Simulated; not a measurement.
# Charge state 0 of Li_i (void) in MgF2 (P4_2/mnm)

How does the lattice of MgF2 (P4_2/mnm) respond to Li_i (void) at charge 0, and which states lie at the filling edge? The model is a cell of 72 host atoms with 1 Li put in.

Main program and level: unnamed code; plane-wave PAW DFT, PBEsol; relaxation and single points of a defect supercell.

### 1. The starting structure

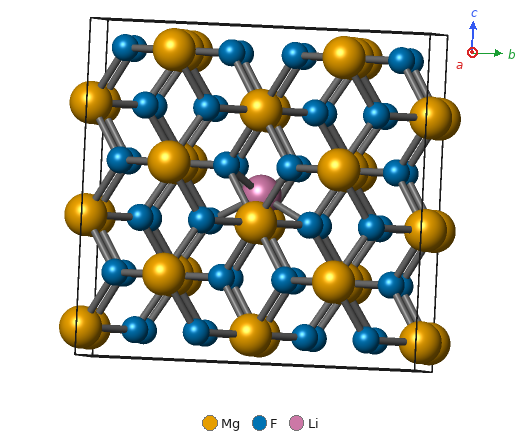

Start, viewed slightly off an axis; magnesium orange, fluorine blue, lithium pink. Some periodic images of atoms are drawn too.

The cell holds 73 atoms: 24 Mg, 48 F and 1 Li. Its edges and angles: a = 9.279 Å, b = 9.279 Å, c = 9.191 Å, α = 90.0°, β = 90.0°, γ = 90.0°. It derives from MgF2 (space group P4_2/mnm). Nearest the centre at fractional (0.000, 0.250, 0.250): Li73 at 0.00 Å, F6 at 1.84 Å, F45 at 1.84 Å, F40 at 1.84 Å, F11 at 1.84 Å, Mg26 at 2.44 Å, Mg8 at 2.44 Å, Mg37 at 2.44 Å.

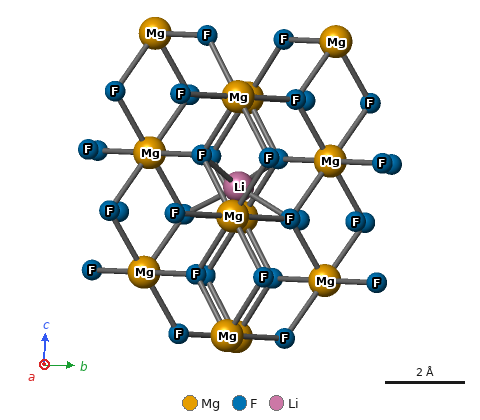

The atoms within 5 Å of the centre. Bonds to atoms that aren't drawn are left out.

Screening for the image-charge correction: ε∞ = (2.03, 2.03, 2.06), ε0 = (5.73, 5.73, 4.84), from a response run on this crystal (DFPT, PBEsol) at that run's own cell.

The cell's shortest repeat is 9.2 Å.

Spin is on, and the cell's moment is fixed at 1 μB.

### 2. Relaxation, PBEsol

Random displacements of about 0.05 Å break the site symmetry at the start, so that the relaxation can reach a distorted minimum if there is one. Forces are taken at one point at (¼, ¼, ¼). The electron count is odd, so at least one spin is unpaired; this run locks the moment at 1 μB.

q0_M1.relax/input.yaml

```yaml
crystal:
  lattice:
    - [9.27873723, 0.0, 0.0]
    - [0.0, 9.27873723, 0.0]
    - [0.0, 0.0, 9.19092355]
  atoms:
    - { symbol: Mg, position: [0.25, 0.25, 0.16666667] }
    - { symbol: Mg, position: [0.0, 0.0, 0.0] }
    - { symbol: F, position: [0.34826869, 0.34826869, 0.0] }
    - { symbol: F, position: [0.40173131, 0.09826869, 0.16666667] }
    - { symbol: F, position: [0.15173131, 0.15173131, 0.0] }
    - { symbol: F, position: [0.09826869, 0.40173131, 0.16666667] }
    - { symbol: Mg, position: [0.25, 0.25, 0.5] }
    - { symbol: Mg, position: [0.0, 0.0, 0.33333333] }
    - { symbol: F, position: [0.34826869, 0.34826869, 0.33333333] }
    - { symbol: F, position: [0.40173131, 0.09826869, 0.5] }
    - { symbol: F, position: [0.15173131, 0.15173131, 0.33333333] }
    - { symbol: F, position: [0.09826869, 0.40173131, 0.5] }
    - { symbol: Mg, position: [0.25, 0.25, 0.83333333] }
    - { symbol: Mg, position: [0.0, 0.0, 0.66666667] }
    - { symbol: F, position: [0.34826869, 0.34826869, 0.66666667] }
    - { symbol: F, position: [0.40173131, 0.09826869, 0.83333333] }
    - { symbol: F, position: [0.15173131, 0.15173131, 0.66666667] }
    - { symbol: F, position: [0.09826869, 0.40173131, 0.83333333] }
    - { symbol: Mg, position: [0.25, 0.75, 0.16666667] }
    - { symbol: Mg, position: [0.0, 0.5, 0.0] }
    - { symbol: F, position: [0.34826869, 0.84826869, 0.0] }
    - { symbol: F, position: [0.40173131, 0.59826869, 0.16666667] }
    - { symbol: F, position: [0.15173131, 0.65173131, 0.0] }
    - { symbol: F, position: [0.09826869, 0.90173131, 0.16666667] }
    - { symbol: Mg, position: [0.25, 0.75, 0.5] }
    - { symbol: Mg, position: [0.0, 0.5, 0.33333333] }
    - { symbol: F, position: [0.34826869, 0.84826869, 0.33333333] }
    - { symbol: F, position: [0.40173131, 0.59826869, 0.5] }
    - { symbol: F, position: [0.15173131, 0.65173131, 0.33333333] }
    - { symbol: F, position: [0.09826869, 0.90173131, 0.5] }
    - { symbol: Mg, position: [0.25, 0.75, 0.83333333] }
    - { symbol: Mg, position: [0.0, 0.5, 0.66666667] }
    - { symbol: F, position: [0.34826869, 0.84826869, 0.66666667] }
    - { symbol: F, position: [0.40173131, 0.59826869, 0.83333333] }
    - { symbol: F, position: [0.15173131, 0.65173131, 0.66666667] }
    - { symbol: F, position: [0.09826869, 0.90173131, 0.83333333] }
    - { symbol: Mg, position: [0.75, 0.25, 0.16666667] }
    - { symbol: Mg, position: [0.5, 0.0, 0.0] }
    - { symbol: F, position: [0.84826869, 0.34826869, 0.0] }
    - { symbol: F, position: [0.90173131, 0.09826869, 0.16666667] }
    - { symbol: F, position: [0.65173131, 0.15173131, 0.0] }
    - { symbol: F, position: [0.59826869, 0.40173131, 0.16666667] }
    - { symbol: Mg, position: [0.75, 0.25, 0.5] }
    - { symbol: Mg, position: [0.5, 0.0, 0.33333333] }
    - { symbol: F, position: [0.84826869, 0.34826869, 0.33333333] }
    - { symbol: F, position: [0.90173131, 0.09826869, 0.5] }
    - { symbol: F, position: [0.65173131, 0.15173131, 0.33333333] }
    - { symbol: F, position: [0.59826869, 0.40173131, 0.5] }
    - { symbol: Mg, position: [0.75, 0.25, 0.83333333] }
    - { symbol: Mg, position: [0.5, 0.0, 0.66666667] }
    - { symbol: F, position: [0.84826869, 0.34826869, 0.66666667] }
    - { symbol: F, position: [0.90173131, 0.09826869, 0.83333333] }
    - { symbol: F, position: [0.65173131, 0.15173131, 0.66666667] }
    - { symbol: F, position: [0.59826869, 0.40173131, 0.83333333] }
    - { symbol: Mg, position: [0.75, 0.75, 0.16666667] }
    - { symbol: Mg, position: [0.5, 0.5, 0.0] }
    - { symbol: F, position: [0.84826869, 0.84826869, 0.0] }
    - { symbol: F, position: [0.90173131, 0.59826869, 0.16666667] }
    - { symbol: F, position: [0.65173131, 0.65173131, 0.0] }
    - { symbol: F, position: [0.59826869, 0.90173131, 0.16666667] }
    - { symbol: Mg, position: [0.75, 0.75, 0.5] }
    - { symbol: Mg, position: [0.5, 0.5, 0.33333333] }
    - { symbol: F, position: [0.84826869, 0.84826869, 0.33333333] }
    - { symbol: F, position: [0.90173131, 0.59826869, 0.5] }
    - { symbol: F, position: [0.65173131, 0.65173131, 0.33333333] }
    - { symbol: F, position: [0.59826869, 0.90173131, 0.5] }
    - { symbol: Mg, position: [0.75, 0.75, 0.83333333] }
    - { symbol: Mg, position: [0.5, 0.5, 0.66666667] }
    - { symbol: F, position: [0.84826869, 0.84826869, 0.66666667] }
    - { symbol: F, position: [0.90173131, 0.59826869, 0.83333333] }
    - { symbol: F, position: [0.65173131, 0.65173131, 0.66666667] }
    - { symbol: F, position: [0.59826869, 0.90173131, 0.83333333] }
    - { symbol: Li, position: [0.0, 0.25, 0.25] }
  host:
    repeats: [2, 2, 3]
    atoms:
      - { symbol: Mg, position: [0.5, 0.5, 0.5] }
      - { symbol: Mg, position: [0.0, 0.0, 0.0] }
      - { symbol: F, position: [0.69653738, 0.69653738, 0.0] }
      - { symbol: F, position: [0.80346262, 0.19653738, 0.5] }
      - { symbol: F, position: [0.30346262, 0.30346262, 0.0] }
      - { symbol: F, position: [0.19653738, 0.80346262, 0.5] }
basis:
  ecutwfc: 420
  xc_grid: 2
hamiltonian:
  xc: pbesol
  pseudopotentials: { kind: paw, paw: { folder: soft_1 }, xc_functional: pbe }
kpoints:
  mp_grid: { grid: [1, 1, 1], shift: [0.25, 0.25, 0.25] }
magnetization:
  spin_polarized: true
  initial_magnetization: 1
  spin_locking: { lock_magnetization: hard }
scf:
  occupations: { method: fixed }
  max_iter: 100
output:
  forces: true
  charged_corrections:
    epsilon: [2.03, 2.03, 2.06]
    static_epsilon: [5.73, 5.73, 4.84]
    defect_position: [0.0, 0.25, 0.25]
relax:
  f_tol: 0.02
  max_steps: 80
  random_displacement: { amplitude: 0.05, seed: 8357 }
checkpoint:
  write: "../q0_M1.relax.run"
  compress: false
  write_wavefunctions: true
  write_every: 100000
```

Started as:

```bash
$ dft run input.yaml --threads 4 --pin off --max-ram 7536MiB --backend cpu --events-out ev --progress --plain --runs-dir out
```

Numbers of over 12 decimals in the logs are rounded to 6 here.

What it wrote:

```text
[... repeated set-up lines and file paths are left out, and long positions are rounded to six places ...]
Engine: dft, aarch64-unknown-linux-gnu
Pseudopotentials: kind: paw
Pseudopotential: Mg, paw, valence charge 10, recommended cutoff 420 eV (normal), soft_1/Mg.paw
Pseudopotential: F, paw, valence charge 7, recommended cutoff 420 eV (normal), soft_1/F.paw
Pseudopotential: Li, paw, valence charge 3, recommended cutoff 420 eV (normal), soft_1/Li.paw
Functional definition: PBEsol
  exchange = pbesol_x
  correlation = pbesol_c
Crystal: 73 atoms, lattice volume = 791.292 Å³
Basis set: ecut = 420 eV, 15483 PW (Γ), exchange–correlation on 128×128×128 points (8 copies of the dense FFT grid, shifted against one another)
Bands: 363, of which v1, the nominal top of the filled ones, is band 290 counted from 1 (289 counted from 0)
Symmetry: 1 space group operations
k-points: 1
Non-local potential: Mg, projectors of the file, l = 0: 3, l = 1: 2, l = 2: 1
Non-local potential: F, projectors of the file, l = 0: 2, l = 1: 2, l = 2: 1
Non-local potential: Li, projectors of the file, l = 0: 3, l = 1: 2, l = 2: 1
PAW form: soft (Blöchl's): semilocal exchange-correlation on the pseudo side does not see the compensation charge
PAW frozen core: Mg, regenerated for the run's functional, and the local potential with it (the file was generated under x = pbe(κ = 0.804, μ = 0.219515), c = pbe(β = 0.066725))
PAW frozen core: F, regenerated for the run's functional, and the local potential with it (the file was generated under x = pbe(κ = 0.804, μ = 0.219515), c = pbe(β = 0.066725))
PAW one-centre angular grid: Mg, 110 points (default); XC on 64 Gauss nodes
PAW one-centre angular grid: F, 110 points (default); XC on 64 Gauss nodes
PAW one-centre angular grid: Li, 110 points (default); XC on 64 Gauss nodes
Initial density: superposition of atomic densities (chi_scale 0.1, normalization cell, long waves kept (reshape's long-wave potential 0.33 eV rms))
Starting moments: Σ|m| = 1 μB on 73 of 73 sites
Initial wavefunctions: pseudopotential atomic-orbital guess
Functional: x = pbesol(κ = 0.804, μ = 0.123457), c = pbesol(β = 0.046)
SCF iter   1: F=—  HF=-84656.751006 eV  |F-HF|=—  |Δ(HF+E_count)|=         —  Δρ=6.01e-2 (↑5.88e-2 ↓6.01e-2)  dr2=7.60e1  dr2_m=2.42e-2  M=1.000 μB ∫|m|=1.002 μB  β_m=0.30  ethr=3.10e-3  ⟨swp⟩=5.0  Hψ=2162  notcnv=0  defer=140
preconditioner: auto → Resta (q_TF=auto, 2.590 Å⁻¹)  ε∞=3.7  [insulator: Δε(μ)=1.189 eV  Ē_g=13.771 eV  n_scr=250 (ndim 8)  ℏωp=22.4 eV  f_vac=0.003  ε∞_Penn≈3.7]
spin=Collinear: Resta preconditioning applied to the charge; magnetization (m = ρ↑ − ρ↓) channel mixes plain (no charge-response kernel on spin).
SCF iter   2: F=—  HF=-84639.426667 eV  |F-HF|=—  |Δ(HF+E_count)|=    1.73e1  Δρ=3.56e-2 (↑3.44e-2 ↓3.56e-2)  dr2=3.08e1  dr2_m=1.13e-2  M=1.000 μB ∫|m|=1.004 μB  β_m=0.50  ethr=3.10e-3  ⟨swp⟩=2.0  Hψ=1316  notcnv=0  defer=134
SCF iter   3: F=—  HF=-84630.861111 eV  |F-HF|=—  |Δ(HF+E_count)|=    8.57e0  Δρ=1.04e-2 (↑9.99e-3 ↓1.04e-2)  dr2=3.99e0  dr2_m=1.05e-3  M=1.000 μB ∫|m|=1.022 μB  β_m=0.64  ethr=3.10e-3  ⟨swp⟩=3.0  Hψ=1540  notcnv=0  defer=140
SCF iter   4: F=—  HF=-84629.828216 eV  |F-HF|=—  |Δ(HF+E_count)|=    1.03e0  Δρ=2.43e-3 (↑2.37e-3 ↓2.43e-3)  dr2=2.20e-1  dr2_m=2.37e-4  M=1.000 μB ∫|m|=1.030 μB  β_m=0.73  ethr=6.89e-4  ⟨swp⟩=3.0  Hψ=1334  notcnv=0  defer=140
SCF iter   5: F=—  HF=-84629.823228 eV  |F-HF|=—  |Δ(HF+E_count)|=   4.99e-3  Δρ=8.77e-4 (↑8.70e-4 ↓8.77e-4)  dr2=1.84e-2  dr2_m=9.35e-6  M=1.000 μB ∫|m|=1.032 μB  β_m=0.87  ethr=3.80e-5  ⟨swp⟩=3.5  Hψ=1176  notcnv=0  defer=143
SCF iter   6: F=—  HF=-84629.837482 eV  |F-HF|=—  |Δ(HF+E_count)|=   1.43e-2  Δρ=6.00e-4 (↑6.00e-4 ↓6.00e-4)  dr2=6.26e-3  dr2_m=5.62e-7  M=1.000 μB ∫|m|=1.031 μB  β_m=0.72  ethr=3.18e-6  ⟨swp⟩=2.5  Hψ=982  notcnv=0  defer=143
SCF iter   7: F=—  HF=-84629.838400 eV  |F-HF|=—  |Δ(HF+E_count)|=   9.18e-4  Δρ=9.77e-5 (↑9.77e-5 ↓9.44e-5)  dr2=2.11e-4  dr2_m=1.22e-6  M=1.000 μB ∫|m|=1.031 μB  β_m=0.86  ethr=1.08e-6  ⟨swp⟩=2.0  Hψ=1115  notcnv=0  defer=143
SCF iter   8: F=—  HF=-84629.838759 eV  |F-HF|=—  |Δ(HF+E_count)|=   3.60e-4  Δρ=1.94e-5 (↑1.94e-5 ↓1.93e-5)  dr2=8.46e-6  dr2_m=2.36e-8  M=1.000 μB ∫|m|=1.031 μB  β_m=0.92  ethr=3.65e-8  ⟨swp⟩=2.0  Hψ=951  notcnv=0  defer=143
SCF iter   9: F=-84629.838764 eV  HF=-84629.838766 eV  |F-HF|=2.50e-6  |Δ(HF+E_count)|=   7.14e-6  Δρ=1.54e-5 (↑1.54e-5 ↓1.52e-5)  dr2=4.01e-6  dr2_m=3.34e-9  M=1.000 μB ∫|m|=1.031 μB  ethr=1.46e-9  ⟨swp⟩=3.0  Hψ=1782  notcnv=0
SCF 1 converged in 9 iterations: F = -84629.838764 eV  dr2 = 4.01e-6
  greatest PAW one-centre occupation: 1.000 electrons in one spin orbital (limit 2), on the Li atom at site 72 (counted from 0), in its partial waves of l = 0
relax step   1: F+E_penalty+E_count = -84629.83876374 eV  Δ(F+E_penalty+E_count) = +0.000e0 eV  max|allowed force component| = 2.801e0 eV/Å  Δτ_max = 0.0000 Å  (9 SCF iters, dr2 threshold 1.00e-5 eV, accepted)
[... the SCF cycles and remarks between the steps are left out from here to the last step ...]
relax step   2: F+E_penalty+E_count = -84630.87861501 eV  Δ(F+E_penalty+E_count) = -1.040e0 eV  max|allowed force component| = 1.965e0 eV/Å  Δτ_max = 0.0760 Å  (5 SCF iters, dr2 threshold 1.00e-4 eV, accepted)
relax step   3: F+E_penalty+E_count = -84631.74961552 eV  Δ(F+E_penalty+E_count) = -8.710e-1 eV  max|allowed force component| = 1.686e-1 eV/Å  Δτ_max = 0.1456 Å  (6 SCF iters, dr2 threshold 1.00e-4 eV, accepted)
relax step   4: F+E_penalty+E_count = -84631.77813925 eV  Δ(F+E_penalty+E_count) = -2.852e-2 eV  max|allowed force component| = 9.578e-2 eV/Å  Δτ_max = 0.1574 Å  (6 SCF iters, dr2 threshold 1.78e-6 eV, accepted)
relax step   5: F+E_penalty+E_count = -84631.79748234 eV  Δ(F+E_penalty+E_count) = -1.934e-2 eV  max|allowed force component| = 5.140e-2 eV/Å  Δτ_max = 0.1751 Å  (7 SCF iters, dr2 threshold 5.73e-7 eV, accepted)
relax step   6: F+E_penalty+E_count = -84631.80841847 eV  Δ(F+E_penalty+E_count) = -1.094e-2 eV  max|allowed force component| = 8.897e-2 eV/Å  Δτ_max = 0.1924 Å  (7 SCF iters, dr2 threshold 7.61e-7 eV, accepted)
relax step   7: F+E_penalty+E_count = -84631.82293942 eV  Δ(F+E_penalty+E_count) = -1.452e-2 eV  max|allowed force component| = 1.315e-2 eV/Å  Δτ_max = 0.1445 Å  (6 SCF iters, dr2 threshold 2.28e-6 eV, accepted)
relax step   8: F+E_penalty+E_count = -84631.82293960 eV  Δ(F+E_penalty+E_count) = -1.768e-7 eV  max|allowed force component| = 1.265e-2 eV/Å  Δτ_max = 0.0000 Å  (3 SCF iters, accepted)
SCF iter   1: F=—  HF=-84631.820168 eV  |F-HF|=—  |Δ(HF+E_count)|=         —  Δρ=5.88e-4 (↑5.51e-4 ↓5.88e-4)  dr2=5.04e-3  dr2_m=7.22e-6  M=1.000 μB ∫|m|=1.017 μB  β_m=0.30  ethr=1.24e-5  ⟨swp⟩=5.0  Hψ=1654  notcnv=0  defer=143
SCF iter   2: F=—  HF=-84631.820698 eV  |F-HF|=—  |Δ(HF+E_count)|=   5.30e-4  Δρ=4.25e-4 (↑3.98e-4 ↓4.25e-4)  dr2=2.76e-3  dr2_m=3.88e-6  M=1.000 μB ∫|m|=1.017 μB  β_m=0.65  ethr=8.71e-7  ⟨swp⟩=1.5  Hψ=775  notcnv=0  defer=142
SCF iter   3: F=—  HF=-84631.821267 eV  |F-HF|=—  |Δ(HF+E_count)|=   5.69e-4  Δρ=3.87e-5 (↑3.83e-5 ↓3.87e-5)  dr2=3.48e-5  dr2_m=1.70e-8  M=1.000 μB ∫|m|=1.017 μB  β_m=0.67  ethr=4.77e-7  ⟨swp⟩=2.0  Hψ=1124  notcnv=0  defer=143
SCF iter   4: F=—  HF=-84631.823104 eV  |F-HF|=—  |Δ(HF+E_count)|=   1.84e-3  Δρ=2.02e-5 (↑2.00e-5 ↓2.02e-5)  dr2=7.74e-6  dr2_m=3.46e-9  M=1.000 μB ∫|m|=1.017 μB  β_m=0.74  ethr=6.01e-9  ⟨swp⟩=2.0  Hψ=1140  notcnv=0  defer=137
SCF iter   5: F=—  HF=-84631.823107 eV  |F-HF|=—  |Δ(HF+E_count)|=   2.87e-6  Δρ=4.37e-6 (↑4.30e-6 ↓4.37e-6)  dr2=5.89e-7  dr2_m=2.39e-10  M=1.000 μB ∫|m|=1.017 μB  β_m=0.81  ethr=1.34e-9  ⟨swp⟩=2.0  Hψ=1115  notcnv=0  defer=137
SCF iter   6: F=-84631.823107 eV  HF=-84631.823107 eV  |F-HF|=1.44e-8  |Δ(HF+E_count)|=   3.13e-7  Δρ=1.10e-6 (↑1.08e-6 ↓1.10e-6)  dr2=3.30e-8  dr2_m=2.98e-11  M=1.000 μB ∫|m|=1.017 μB  ethr=1.73e-11  ⟨swp⟩=3.5  Hψ=1893  notcnv=0
SCF 9 converged in 6 iterations: F = -84631.823107 eV  dr2 = 3.30e-8
relax step   9: F+E_penalty+E_count = -84631.82310688 eV  Δ(F+E_penalty+E_count) = -1.673e-4 eV  max|allowed force component| = 1.320e-2 eV/Å  Δτ_max = 0.0453 Å  (6 SCF iters, accepted)
NSCF: frozen V_eff on 1 k-points
the band table was solved once a step of the walk had ended and its energy, with any forces and stress, was formed, with the checks that follow a solve (2929 applications of the Hamiltonian). They found nothing against the state; [...]
SCF converged after 6 iterations
Stability checked in part: among states of this total moment the steps that led to this state did not find it unstable. No probe was made; neither looks for a lower state of another moment (fixed_total_moment; see scf.lower_state_search)
Magnetization: 1.0000 μB (290.0000 up, 289.0000 down)
Absolute magnetization: 1.0191 μB (∫|ρ↑−ρ↓|, with the PAW one-centre terms)
Spin contamination: 0.0002 ħ² per cell (⟨S²⟩ above its minimum at these occupations)
Per-site moments (μB) at R_I (Å): [(0.00438868, 0.796074), (0.00399602, 0.807759), (0.00266197, 0.800393), [... 70 left out ...]
Free energy (F): -84631.823107 eV
Harris-Foulkes:  -84631.823107 eV  (|F-HF|=1.44e-8)
Internal energy: -84631.823107 eV  (E = F + TS)
E sigma→0 (E₀):  -84631.823107 eV
Fermi energy:    9.651682 (↑ 9.651682, ↓ 2.210804) eV
--- Per-component energies (eV) ---
  E_band       = -9919.984428
  E_kinetic    = 11273.821237
  E_local      = -66201.163518  (includes V_loc(G=0)·N_el)
  E_nonlocal   = 8868.463423
  E_hartree    = 23123.622791
  E_xc         = -4320.496370
  E_vxc        = -5581.028119  (∫ρ·V_xc dr)
  E_paw        = -16496.559460  (= ΣΔE_a)
  E_vpaw       = -4527.360150  (= ΣTr[D̂ρ^β])
  E_aug_tail   = 0.030220  (compensation charges beyond the density's cutoff)
  E_ewald      = -40882.991373
  E_core_change = 3.449944  (= ΣΔE_core)
  E_smearing   = -0.000000  (= −TS)
  E_closure    = 0.000000  (closes the sum)
  Σ components = -84631.823107   (vs F -84631.823107, Δ=0.00e0)
--- Forces (eV/Å), atoms counted from 1 ---
  atom   1  Mg    -0.01087371     0.00055178     0.00625093
  atom   2  Mg    -0.00312977    -0.00226912     0.00332863
  [... 3 atoms left out ...]
  atom   6  F     -0.01224115    -0.00861728     0.00046613
  [... 1 atom left out ...]
  atom   8  Mg    -0.00080471     0.00277688    -0.00233807
  [... 2 atoms left out ...]
  atom  11  F      0.01077812    -0.01196026     0.00705581
  atom  12  F      0.00055658     0.00080917    -0.00012340
  [... 13 atoms left out ...]
  atom  26  Mg     0.00010073    -0.00326121    -0.00288110
  [... 10 atoms left out ...]
  atom  37  Mg     0.01051911    -0.00091165     0.00563672
  [... 2 atoms left out ...]
  atom  40  F      0.01320058     0.00937496     0.00129035
  [... 4 atoms left out ...]
  atom  45  F     -0.01103566     0.01114230     0.00750906
  [... 27 atoms left out ...]
  atom  73  Li    -0.00017172    -0.00055921     0.00581984
  max |Σ_I F_I| component: 9.96e-5 eV/Å
--- Band table (eV) ---
  k-point 0 ↑: bands = ["-68.4116", "-68.4116", "-68.2654", "-68.2653", [... 355 left out ...] "17.8311", "17.8747", "17.8965", "17.9665"]
  k-point 0 ↓: bands = ["-68.4067", "-68.4066", "-68.2611", "-68.2610", [... 355 left out ...] "17.8997", "17.9352", "17.9572", "18.0242"]
--- Relaxed structure (9 steps of the walk, 9 accepted, 0 SCFs on fresh bases) ---
  F+E_penalty+E_count = -84631.82310688 eV   max|allowed force component| = 1.320e-2 eV/Å
  atoms:
    - { symbol: Mg, position: [0.273252, 0.256303, 0.168051] }
    - { symbol: Mg, position: [1.1506856052367952e-5, -0.009198, -0.001368] }
    [... 3 atoms left out ...]
    - { symbol: F, position: [0.107949, 0.410245, 0.167886] }
    [... 1 atom left out ...]
    - { symbol: Mg, position: [-1.5084049163648233e-5, -0.009036, 0.337368] }
    [... 2 atoms left out ...]
    - { symbol: F, position: [0.138213, 0.163938, 0.319125] }
    - { symbol: F, position: [0.097574, 0.403917, 0.499270] }
    [... 13 atoms left out ...]
    - { symbol: Mg, position: [-0.001098, 0.508076, 0.337380] }
    [... 10 atoms left out ...]
    - { symbol: Mg, position: [0.725617, 0.242744, 0.168046] }
    [... 2 atoms left out ...]
    - { symbol: F, position: [0.890910, 0.088804, 0.167947] }
    [... 4 atoms left out ...]
    - { symbol: F, position: [0.860607, 0.335162, 0.319154] }
    [... 27 atoms left out ...]
    - { symbol: Li, position: [-0.000572, 0.249539, 0.167187] }
```

Elapsed: 3.7 min, on 4 threads of Arm Neoverse V1, shared host; peak memory 3.2 GiB; 14 min of CPU time.

[end of part 1 of 2]

[Logs are printed without paths, hosts, clocks, repeated set-up lines and the standing remarks that a program may print on its own settings, such as how far it seeks lower states.]

[Hosts, paths, dates, database ids (printed as entryN), source tags and the programs' standing remarks are cut or masked in the printed files.]

[A defect's name tells the site on which it was built; relaxed atoms can leave that site.]

[For some hosts the program warned that the k-mesh of the response run may be too coarse for force constants and the static dielectric constant; such warnings are not shown here.]
